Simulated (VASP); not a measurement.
# HfN: phonons from a supercell, part 2 of 3

Wanted: whether HfN is dynamically stable, and its vibrational spectrum. The start is a cell from a database of measured crystal structures.

VASP 6.6.1; PBEsol; plane waves and PAW (Hf_pv, N).

So far. Step 2 (Relax the host): The run ended after 3 ionic steps, 0.004 eV below its first step, once forces and stress met EDIFFG = -0.02. Step 3 (Tight relaxation): The run ended after 3 ionic steps, 0.000 eV below its first step, once forces and stress met EDIFFG = -0.002.

The database entry behind the starting cell differs from later determinations by our own check (about 0.3 % short), so it need not match the best structure at ambient conditions.

## (4) Force constants in the supercell

System of this step: HfN. The cell holds 54 atoms: 27 Hf and 27 N. Its edges and angles: a = 9.523 Å, b = 9.523 Å, c = 9.523 Å, α = 60.0°, β = 60.0°, γ = 60.0°. It derives from HfN.

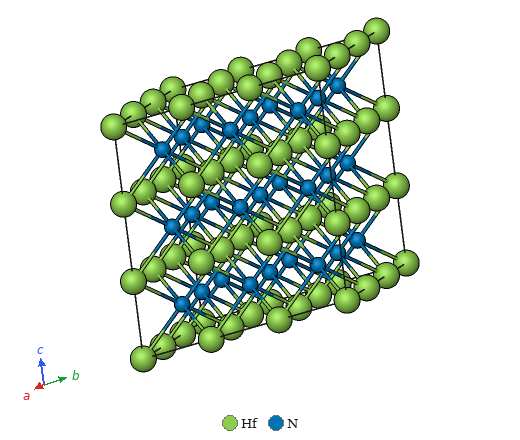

The cell of this step (hafnium green, nitrogen blue). Bonds to atoms that aren't drawn are left out. Some periodic images of atoms are drawn too.

Each independent atom is moved by 0.015 Å both ways; the forces give the force constants out to half the supercell.

Input file INCAR:

```
SYSTEM = HfN
PREC = Accurate
ENCUT = 480
EDIFF = 1E-07
NELM = 120
ISMEAR = 1
SIGMA = 0.2
LREAL = Auto
ALGO = Fast
GGA = PS
LWAVE = .FALSE.
LCHARG = .FALSE.
KPAR = 4
IBRION = 6
NSW = 1
NFREE = 2
POTIM = 0.015
ISIF = 0
ADDGRID = .TRUE.
```

Input file POSCAR:

```
HfN
1.0
    0.0000000000      6.7335629592      6.7335629592
    6.7335629592      0.0000000000      6.7335629592
    6.7335629592      6.7335629592      0.0000000000
Hf N
27 27
Direct
    0.0000000000      0.0000000000      0.0000000000
    0.0000000000      0.0000000000      0.3333333333
    0.0000000000      0.0000000000      0.6666666667
    0.0000000000      0.3333333333      0.0000000000
    0.0000000000      0.3333333333      0.3333333333
    0.0000000000      0.3333333333      0.6666666667
    0.0000000000      0.6666666667      0.0000000000
    0.0000000000      0.6666666667      0.3333333333
    0.0000000000      0.6666666667      0.6666666667
    0.3333333333      0.0000000000      0.0000000000
    0.3333333333      0.0000000000      0.3333333333
    0.3333333333      0.0000000000      0.6666666667
    0.3333333333      0.3333333333      0.0000000000
    0.3333333333      0.3333333333      0.3333333333
    0.3333333333      0.3333333333      0.6666666667
    0.3333333333      0.6666666667      0.0000000000
    0.3333333333      0.6666666667      0.3333333333
    0.3333333333      0.6666666667      0.6666666667
    0.6666666667      0.0000000000      0.0000000000
    0.6666666667      0.0000000000      0.3333333333
    0.6666666667      0.0000000000      0.6666666667
    0.6666666667      0.3333333333      0.0000000000
    0.6666666667      0.3333333333      0.3333333333
    0.6666666667      0.3333333333      0.6666666667
    0.6666666667      0.6666666667      0.0000000000
    0.6666666667      0.6666666667      0.3333333333
    0.6666666667      0.6666666667      0.6666666667
    0.1666666667      0.1666666667      0.1666666667
    0.1666666667      0.1666666667      0.5000000000
    0.1666666667      0.1666666667      0.8333333333
    0.1666666667      0.5000000000      0.1666666667
    0.1666666667      0.5000000000      0.5000000000
    0.1666666667      0.5000000000      0.8333333333
    0.1666666667      0.8333333333      0.1666666667
    0.1666666667      0.8333333333      0.5000000000
    0.1666666667      0.8333333333      0.8333333333
    0.5000000000      0.1666666667      0.1666666667
    0.5000000000      0.1666666667      0.5000000000
    0.5000000000      0.1666666667      0.8333333333
    0.5000000000      0.5000000000      0.1666666667
    0.5000000000      0.5000000000      0.5000000000
    0.5000000000      0.5000000000      0.8333333333
    0.5000000000      0.8333333333      0.1666666667
    0.5000000000      0.8333333333      0.5000000000
    0.5000000000      0.8333333333      0.8333333333
    0.8333333333      0.1666666667      0.1666666667
    0.8333333333      0.1666666667      0.5000000000
    0.8333333333      0.1666666667      0.8333333333
    0.8333333333      0.5000000000      0.1666666667
    0.8333333333      0.5000000000      0.5000000000
    0.8333333333      0.5000000000      0.8333333333
    0.8333333333      0.8333333333      0.1666666667
    0.8333333333      0.8333333333      0.5000000000
    0.8333333333      0.8333333333      0.8333333333
```

Input file KPOINTS:

```
Automatic mesh
0
Gamma
4 4 4
0 0 0
```

Potentials, in the order of the species: Hf_pv and N (PBE family, release 64).

Launch:

```bash
> mpirun -np 4 vasp_std
```

The program printed:

```text
[banner, memory and clock lines left out]
running    4 mpi-ranks, on    1 nodes
 distrk:  each k-point on    1 cores,    4 groups
 distr:  one band on    1 cores,    1 groups

 POSCAR found type information on POSCAR HfN
 POSCAR found :  2 types and      54 ions
 [... a notice as in an earlier step ...]

 LDA part: xc-table for (Slater+PW92), standard interpolation
 POSCAR, INCAR and KPOINTS ok, starting setup
 FFT: planning ... GRIDC
 FFT: planning ... GRID_SOFT
 FFT: planning ... GRID
 WAVECAR not read
 entering main loop
       N       E                     dE             d eps       ncg     rms          rms(c)
DAV:   1     0.240108273628E+04    0.24011E+04   -0.21275E+05  3896   0.158E+03
DAV:   2    -0.485007192987E+03   -0.28861E+04   -0.27737E+04  4632   0.432E+02
DAV:   3    -0.690193939553E+03   -0.20519E+03   -0.20193E+03  4648   0.919E+01
DAV:   4    -0.694512915801E+03   -0.43190E+01   -0.42745E+01  4520   0.135E+01
DAV:   5    -0.694615380151E+03   -0.10246E+00   -0.10198E+00  4528   0.173E+00    0.271E+02
RMM:   6    -0.619097871279E+03    0.75518E+02   -0.34913E+02  3888   0.252E+01    0.213E+02
RMM:   7    -0.621076921340E+03   -0.19791E+01   -0.64479E+01  3997   0.153E+01    0.510E+01
RMM:   8    -0.621263531092E+03   -0.18661E+00   -0.74783E+00  4070   0.451E+00    0.123E+01
RMM:   9    -0.621091459493E+03    0.17207E+00   -0.15361E+00  3896   0.240E+00    0.178E+00
RMM:  10    -0.621056889139E+03    0.34570E-01   -0.28901E-01  4014   0.926E-01    0.147E+00
RMM:  11    -0.621066936750E+03   -0.10048E-01   -0.10815E-01  4052   0.377E-01    0.734E-01
RMM:  12    -0.621065398022E+03    0.15387E-02   -0.51050E-02  3937   0.333E-01    0.311E-01
RMM:  13    -0.621063696312E+03    0.17017E-02   -0.81656E-03  3920   0.176E-01    0.324E-02
RMM:  14    -0.621063795574E+03   -0.99262E-04   -0.12817E-03  4252   0.427E-02    0.539E-02
RMM:  15    -0.621063785776E+03    0.97981E-05   -0.18683E-04  3998   0.166E-02    0.232E-02
RMM:  16    -0.621063788384E+03   -0.26084E-05   -0.30660E-05  4130   0.723E-03    0.251E-02
RMM:  17    -0.621063788248E+03    0.13667E-06   -0.55553E-06  3443   0.239E-03    0.898E-03
RMM:  18    -0.621063787432E+03    0.81575E-06   -0.51676E-06  3341   0.293E-03    0.273E-03
RMM:  19    -0.621063787480E+03   -0.48269E-07   -0.88664E-07  3419   0.155E-03
   1 F= -.62106379E+03 E0= -.62108912E+03  d E =0.760007E-01
 Found     2 degrees of freedom:
 Finite differences POTIM= 0.01500 DOF=   2
 bond charge predicted
       N       E                     dE             d eps       ncg     rms          rms(c)
DAV:   1    -0.621058479150E+03    0.53083E-02   -0.92660E-01  6912   0.186E+00    0.750E-01
RMM:   2    -0.621061476415E+03   -0.29973E-02   -0.31850E-02  6324   0.382E-01    0.355E-01
RMM:   3    -0.621061923755E+03   -0.44734E-03   -0.37863E-03  6834   0.136E-01    0.721E-02
RMM:   4    -0.621061975945E+03   -0.52190E-04   -0.49709E-04  7356   0.468E-02    0.807E-02
RMM:   5    -0.621061982610E+03   -0.66657E-05   -0.69235E-05  7029   0.179E-02    0.951E-02
RMM:   6    -0.621061983377E+03   -0.76671E-06   -0.15761E-05  6510   0.835E-03    0.838E-02
RMM:   7    -0.621061983706E+03   -0.32922E-06   -0.32706E-06  6292   0.351E-03    0.789E-02
RMM:   8    -0.621061983722E+03   -0.15323E-07   -0.65891E-07  4782   0.156E-03
   2 F= -.62106198E+03 E0= -.62108730E+03  d E =0.759492E-01
[...]
3 F= -.62106198E+03 E0= -.62108730E+03  d E =0.759484E-01
[...]
4 F= -.62106220E+03 E0= -.62108752E+03  d E =0.759607E-01
 Finite differences progress:
  Degree of freedom:   2/  2
  Displacement:        1/  2
  Total:               3/  4
 bond charge predicted
       N       E                     dE             d eps       ncg     rms          rms(c)
DAV:   1    -0.621060395891E+03    0.18077E-02   -0.31625E+00  6518   0.308E+00    0.129E+00
RMM:   2    -0.621062175788E+03   -0.17799E-02   -0.30234E-02  6320   0.302E-01    0.838E-01
RMM:   3    -0.621062071257E+03    0.10453E-03   -0.58411E-03  6538   0.118E-01    0.232E-01
RMM:   4    -0.621062194261E+03   -0.12300E-03   -0.13931E-03  6824   0.448E-02    0.128E-01
RMM:   5    -0.621062209097E+03   -0.14836E-04   -0.19515E-04  6948   0.186E-02    0.774E-02
RMM:   6    -0.621062210819E+03   -0.17212E-05   -0.28270E-05  6773   0.703E-03    0.129E-02
RMM:   7    -0.621062211042E+03   -0.22304E-06   -0.50059E-06  6069   0.307E-03    0.702E-03
RMM:   8    -0.621062211077E+03   -0.35623E-07   -0.99010E-07  5256   0.131E-03
   5 F= -.62106221E+03 E0= -.62108753E+03  d E =0.759606E-01
 Finite differences progress:
  Degree of freedom:   2/  2
  Displacement:        2/  2
  Total:               4/  4
```

Run time: 75 min. Hardware: 4 MPI ranks of AMD EPYC 7R43, shared host; peak memory 10 GiB.

From OUTCAR (step 4):

```text
  LATTYP: Found a face centered cubic cell.
 ALAT       =    13.4671259184

The static configuration has the point symmetry O_h .

 Found      8 irreducible k-points:

   k-points           NKPTS =      8   k-points in BZ     NKDIM =      8   number of bands    NBANDS=    243

   dimension x,y,z NGX =    70 NGY =   70 NGZ =   70
   dimension x,y,z NGXF=   140 NGYF=  140 NGZF=  140

   ENCUT  =  480.0 eV  35.28 Ry    5.94 a.u.  17.01 17.01 17.01*2*pi/ulx,y,z

   NELECT =     405.0000    total number of electrons

 E-fermi :   8.3874

 k-point     1 :       0.0000    0.0000    0.0000
  band No.  band energies     occupation
    ...
    194       5.3594      2.00000
    195       5.3594      2.00000
    196       7.9896      2.01657
    197       7.9896      2.01657
    198       7.9896      2.01657
    199       8.9216     -0.00104
    200       8.9216     -0.00104
    201       8.9260     -0.00094
    202       8.9273     -0.00091
    203       8.9275     -0.00090
    ...

 k-point     2 :       0.2500    0.0000    0.0000
  band No.  band energies     occupation
    ...
    197       7.5163      2.00000
    198       7.5179      2.00000
    199       8.1769      2.05950
    200       8.2298      1.97370
    201       8.2299      1.97365
    202       8.6637     -0.06484
    203       8.6651     -0.06435
    204       8.6665     -0.06385
    205       8.9495     -0.00052
    206       9.1577     -0.00000
    ...

  energy-cutoff  :      480.00
  volume of cell :      610.61
      direct lattice vectors                 reciprocal lattice vectors
     0.000000000  6.733562959  6.733562959    -0.074254893  0.074254893  0.074254893
     6.733562959  0.000000000  6.733562959     0.074254893 -0.074254893  0.074254893
     6.733562959  6.733562959  0.000000000     0.074254893  0.074254893 -0.074254893

 POSITION                                       TOTAL-FORCE (eV/Angst)
 -----------------------------------------------------------------------------------
      0.00000      0.00000      0.00000        -0.001522     -0.002065     -0.002065
      2.24452      2.24452      0.00000        -0.005698      0.000000     -0.000235
      4.48904      4.48904      0.00000        -0.001047     -0.001633      0.001633
      2.24452      0.00000      2.24452        -0.005698     -0.000235      0.000000
      4.48904      2.24452      2.24452        -0.056721      0.000000      0.000000
      6.73356      4.48904      2.24452        -0.005947     -0.002977      0.000000
      4.48904      0.00000      4.48904        -0.001047      0.001633     -0.001633
      6.73356      2.24452      4.48904        -0.005947      0.000000     -0.002977
      8.97808      4.48904      4.48904         0.000205      0.000181      0.000181
      0.00000      2.24452      2.24452        -0.062166      0.000000      0.000000
      2.24452      4.48904      2.24452        -0.005698      0.000235      0.000000
      4.48904      6.73356      2.24452        -0.005703     -0.003416      0.000000
      2.24452      2.24452      4.48904        -0.005698      0.000000      0.000235
      4.48904      4.48904      4.48904        -0.001047     -0.001633     -0.001633
      6.73356      6.73356      4.48904        -0.001522     -0.002065      0.002065
      4.48904      2.24452      6.73356        -0.005703      0.000000     -0.003416
      6.73356      4.48904      6.73356        -0.001522      0.002065     -0.002065
      8.97808      6.73356      6.73356         0.000205     -0.000181     -0.000181
      0.00000      4.48904      4.48904        -0.001522      0.002065      0.002065
      2.24452      6.73356      4.48904         0.000205     -0.000181      0.000181
      4.48904      8.97808      4.48904        -0.005703      0.000000      0.003416
      2.24452      4.48904      6.73356         0.000205      0.000181     -0.000181
      4.48904      6.73356      6.73356        -0.001047      0.001633      0.001633
      6.73356      8.97808      6.73356        -0.005947      0.000000      0.002977
      4.48904      4.48904      8.97808        -0.005703      0.003416      0.000000
      6.73356      6.73356      8.97808        -0.005947      0.002977      0.000000
      8.97808      8.97808      8.97808         0.006407      0.000000      0.000000
      2.22952      2.24452      2.24452         0.210077      0.000000      0.000000
      4.48904      4.48904      2.24452         0.001408      0.001856      0.000000
      6.73356      6.73356      2.24452         0.001115      0.001564      0.000000
      4.48904      2.24452      4.48904         0.001408      0.000000      0.001856
      6.73356      4.48904      4.48904         0.000121     -0.000385     -0.000385
      8.97808      6.73356      4.48904        -0.001743     -0.000100      0.000100
      6.73356      2.24452      6.73356         0.001115      0.000000      0.001564
      8.97808      4.48904      6.73356        -0.001743      0.000100     -0.000100
     11.22260      6.73356      6.73356         0.000266     -0.000576     -0.000576
      2.24452      4.48904      4.48904        -0.001743      0.000100      0.000100
      4.48904      6.73356      4.48904         0.000266     -0.000576      0.000576
[...]
-----------------------------------------------------------------------------------
[...]
2.244521  4.489042  2.244521     0.000566    0.011048   -0.015159
      4.489042  6.733563  2.244521     0.020408    0.000581   -0.001494
      2.244521  2.244521  4.489042     0.009848    0.000907   -0.012381
      4.489042  4.489042  4.489042    -0.009841    0.004743    0.011414
      6.733563  6.733563  4.489042     0.000309   -0.005334    0.000967
      4.489042  2.244521  6.733563    -0.010567   -0.009322   -0.005922
      6.733563  4.489042  6.733563     0.000621   -0.015791   -0.004909
      8.978084  6.733563  6.733563    -0.010414    0.004753    0.010831
      0.000000  4.489042  4.489042     0.002183   -0.006581    0.009569
      2.244521  6.733563  4.489042    -0.001476   -0.016560   -0.007775
      4.489042  8.978084  4.489042    -0.021066    0.002781   -0.001794
      2.244521  4.489042  6.733563    -0.001280    0.006442    0.014332
      4.489042  6.733563  6.733563     0.011667    0.013789   -0.001318
      6.733563  8.978084  6.733563     0.009657   -0.000188   -0.013014
      4.489042  4.489042  8.978084     0.009400    0.000139   -0.013597
      6.733563  6.733563  8.978084    -0.011840    0.002771    0.007443
      8.978084  8.978084  8.978084     0.002756   -0.002594    0.006154
      2.244521  2.244521  2.244521     0.034503   -0.032477    0.077053
      4.489042  4.489042  2.244521     0.117695    0.001736   -0.170251
      6.733563  6.733563  2.244521    -0.148248    0.034692    0.093198
      4.489042  2.244521  4.489042    -0.263772    0.034827   -0.022461
      6.733563  4.489042  4.489042     0.027336   -0.082400    0.119809
      8.978084  6.733563  4.489042    -0.018480   -0.207343   -0.097348
      6.733563  2.244521  6.733563     0.120912   -0.002350   -0.162949
      8.978084  4.489042  6.733563    -0.016023    0.080664    0.179451
     11.222605  6.733563  6.733563     0.146076    0.172651   -0.016501
      2.244521  4.489042  4.489042     0.095885    0.195984    0.010358
      4.489042  6.733563  4.489042     0.014612   -0.094211    0.035211
[...]
8.978084  8.978084 11.222605     0.123303    0.011359   -0.155020
     11.222605 11.222605 11.222605    -0.123220    0.059383    0.142916

   2 f  =   16.388915 THz   102.974588 2PiTHz  546.675351 cm-1    67.779075 meV
             X         Y         Z           dx          dy          dz
      0.000000  0.000000  0.000000     0.000673    0.001160    0.005051
      2.244521  2.244521  0.000000    -0.004538   -0.007015   -0.018669
      4.489042  4.489042  0.000000     0.003115    0.005106    0.013618
      2.244521  0.000000  2.244521     0.008204    0.011241    0.012572
      4.489042  2.244521  2.244521    -0.003215    0.008379   -0.006057
      6.733563  4.489042  2.244521     0.003433   -0.011198   -0.006514
      4.489042  0.000000  4.489042     0.000100   -0.012401   -0.008645
      6.733563  2.244521  4.489042    -0.004106   -0.001364    0.012866
      8.978084  4.489042  4.489042    -0.003666    0.006093   -0.004221
      0.000000  2.244521  2.244521     0.003986   -0.006711    0.000931
      2.244521  4.489042  2.244521    -0.006886   -0.012755   -0.001304
      4.489042  6.733563  2.244521    -0.004772    0.011794    0.000374
      2.244521  2.244521  4.489042     0.002450    0.006861    0.012528
      4.489042  4.489042  4.489042     0.008325   -0.001326   -0.000115
      6.733563  6.733563  4.489042    -0.011525   -0.006285   -0.012413
      4.489042  2.244521  6.733563    -0.003554   -0.000150   -0.010576
      6.733563  4.489042  6.733563     0.007539    0.014080    0.010398
      8.978084  6.733563  6.733563     0.004436   -0.005509    0.000179
      0.000000  4.489042  4.489042    -0.004659    0.007649   -0.003883
      2.244521  6.733563  4.489042     0.011425   -0.012954   -0.012751
      4.489042  8.978084  4.489042     0.001657    0.013726    0.016634
      2.244521  4.489042  6.733563    -0.010654    0.012524    0.005526
      4.489042  6.733563  6.733563    -0.005110   -0.004956    0.008271
      6.733563  8.978084  6.733563     0.008092   -0.015240   -0.013797
      4.489042  4.489042  8.978084     0.003453   -0.020173   -0.013503
      6.733563  6.733563  8.978084    -0.003432    0.017909    0.007362
      8.978084  8.978084  8.978084    -0.000771    0.001514    0.006141
      2.244521  2.244521  2.244521    -0.009650    0.018959    0.076888
      4.489042  4.489042  2.244521     0.043239   -0.252589   -0.169065
      6.733563  6.733563  2.244521    -0.042978    0.224243    0.092178
      4.489042  2.244521  4.489042     0.020742    0.171866    0.208273
      6.733563  4.489042  4.489042    -0.058341    0.095776   -0.048621
      8.978084  6.733563  4.489042     0.143047   -0.162195   -0.159652
      6.733563  2.244521  6.733563     0.101319   -0.190825   -0.172750
      8.978084  4.489042  6.733563    -0.133398    0.156813    0.069187
     11.222605  6.733563  6.733563    -0.063981   -0.062048    0.103563
      2.244521  4.489042  4.489042    -0.045900    0.076289   -0.052855
      4.489042  6.733563  4.489042     0.001254   -0.155268   -0.108242
[...]
8.978084  8.978084 11.222605     0.030673    0.085906    0.156863
     11.222605 11.222605 11.222605     0.104241   -0.016599   -0.001445

   3 f  =   16.388915 THz   102.974588 2PiTHz  546.675351 cm-1    67.779075 meV
             X         Y         Z           dx          dy          dz
    [... 9114 further lines ...]
      6.733563  6.733563 11.222605     0.018089    0.048676    0.000599
      8.978084  8.978084 11.222605     0.018089    0.048676    0.000599
     11.222605 11.222605 11.222605     0.018089    0.048676    0.000599

 ELASTIC MODULI CONTR FROM IONIC RELAXATION (kBar)
 Direction    XX          YY          ZZ          XY          YZ          ZX
 --------------------------------------------------------------------------------
 XX           0.0000      0.0000      0.0000      0.0000      0.0000      0.0000
 YY           0.0000      0.0000      0.0000      0.0000      0.0000      0.0000
 ZZ           0.0000      0.0000      0.0000      0.0000      0.0000      0.0000
 XY           0.0000      0.0000      0.0000      0.0000      0.0000      0.0000
 YZ           0.0000      0.0000      0.0000      0.0000      0.0000      0.0000
 ZX           0.0000      0.0000      0.0000      0.0000      0.0000      0.0000
 --------------------------------------------------------------------------------

[... 1 part as in an earlier step ...]

[... 7 further parts left out ...]
```

The last energy, forces, stress and levels in OUTCAR belong to the last displaced cell, not to the cell of POSCAR.

Numbers from this step:

| Quantity | Value |
| --- | --- |
| electrons | 405 |
| lowest frequency | 3.01e-6 cm⁻¹ |
| highest frequency | 556.2 cm⁻¹ |
| dynamically stable | yes |
| zero point energy | 61.94 meV/atom |
| heat capacity 300 | 19.53 J/K/mol of atoms |
| entropy 300 | 21.64 J/K/mol of atoms |

No long-range dipole term. The phonon branches at the labelled points (cm⁻¹):

```tsv
point	branch 1	branch 2	branch 3	branch 4	branch 5	branch 6
Γ	0	0	0	517	517	517
X	131	131	152	480	510	510
W	139	156	156	497	497	549
K	134	150	162	490	521	535
Γ	0	0	0	517	517	517
L	126	126	190	537	556	556
U	134	150	162	490	521	535
W	139	156	156	497	497	549
L	126	126	190	537	556	556
K	134	150	162	490	521	535
jump to U	134	150	162	490	521	535
X	131	131	152	480	510	510
```

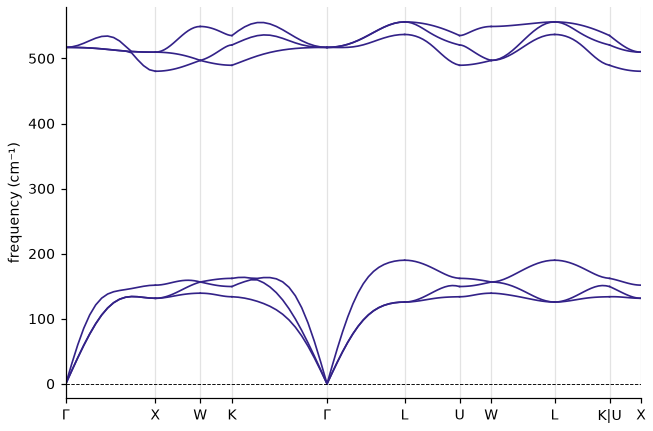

Phonon branches along the path.

(Continued in part 3 of 3.)

[Lines on the potential files, build, host, timing and source positions are cut from VASP's logs without a mark.]

[Logs are printed without paths, hosts, clocks, repeated set-up lines and the standing remarks that a program may print on its own settings, such as how far it seeks lower states.]

[Hosts, paths, dates, database ids (printed as entryN), source tags and the programs' standing remarks are cut or masked in the printed files.]

[Runs that stopped without an error message from VASP are left out.]
